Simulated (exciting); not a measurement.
Consider Ag3SI, space group Pm-3m.

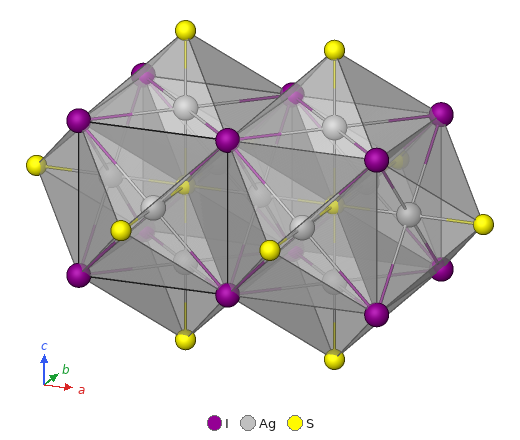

The structure (iodine purple, silver light grey, sulfur yellow). 2×1×1 cells are drawn. Some periodic images of atoms are drawn too.

```cif
data_structure
_symmetry_space_group_name_H-M 'P 1'
_symmetry_Int_Tables_number 1
_cell_length_a 4.8900
_cell_length_b 4.8900
_cell_length_c 4.8900
_cell_angle_alpha 90.000
_cell_angle_beta 90.000
_cell_angle_gamma 90.000
_cell_volume 116.93
loop_
_atom_site_label
_atom_site_type_symbol
_atom_site_fract_x
_atom_site_fract_y
_atom_site_fract_z
_atom_site_occupancy
I1 I 0.00000 0.00000 0.00000 1
Ag2 Ag 0.50000 0.00000 0.50000 1
Ag3 Ag 0.00000 0.50000 0.50000 1
Ag4 Ag 0.50000 0.50000 0.00000 1
S5 S 0.50000 0.50000 0.50000 1
```

Absorber: atom 2, with 2 S at 2.44 Å (linear, site symmetry 4/mmm). Method: exciting, all-electron LAPW+lo, LDA, exchange and screened direct term (singlet BSE), 3×3×3 shifted k points, 40 conduction bands, |G+q| up to 3 bohr⁻¹ (2 in the exchange term), full RPA screening with nempty = 72, Lorentzian half width 1.2 eV.

**Question.** What does the Ag L₃ spectrum look like, and is there a bound core exciton?

Bound core exciton? Undecided on this mesh: the first bright state (over 5 % of the brightest) lies at 0.25 eV from the Kohn–Sham onset and at -0.10 eV from the lowest bare transition of its own mesh; weaker or dark states reach down to 0.09 eV. Maxima (height): 3.6 eV (0.81), 8.8 eV (1.00) and 16.8 eV (0.89).

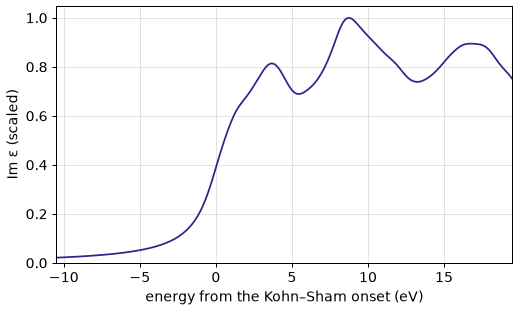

Energy from the Kohn–Sham onset, core level to the lowest empty state found on the meshes used; Im ε in relative units.

Binding energies aren't converged on 27 k points, and fine structure above the first lines is partly noise of the mesh. The kernel cutoff is low for a compact core orbital, so the effect of exchange is a lower bound. The zero comes from the unshifted 3×3×3 ground-state mesh; it is exact only where the band minimum lies on that mesh. The conduction states carry no spin here, so the exchange coupling to the spinor core hole is only partly held. This core level is treated alone, with no coupling to its spin–orbit partner. The structure is a published determination, not relaxed.

Measured cost of this study's runs, whether or not they are used above (exciting, LDA, LAPW, Ag3SI, 5 atoms, k-mesh 3×3×3), all on 4 MPI ranks of Intel Xeon at 2.70GHz, shared host:

| run | empty bands | runs | wall time |
| --- | --- | --- | --- |
| SCF | – | 2 | 46 s each |
| core-level BSE | 40 | 1 | 16 min |

Each time is that of one step. Some steps read the files of earlier runs, which need not all be listed here.

[Banner, clock and machine lines of the logs are left out without a mark of their own.]

[Logs are printed without paths, hosts, clocks, repeated set-up lines and the standing remarks that a program may print on its own settings, such as how far it seeks lower states.]

[Hosts, paths, dates, database ids (printed as entryN), source tags and the programs' standing remarks are cut or masked in the printed files.]
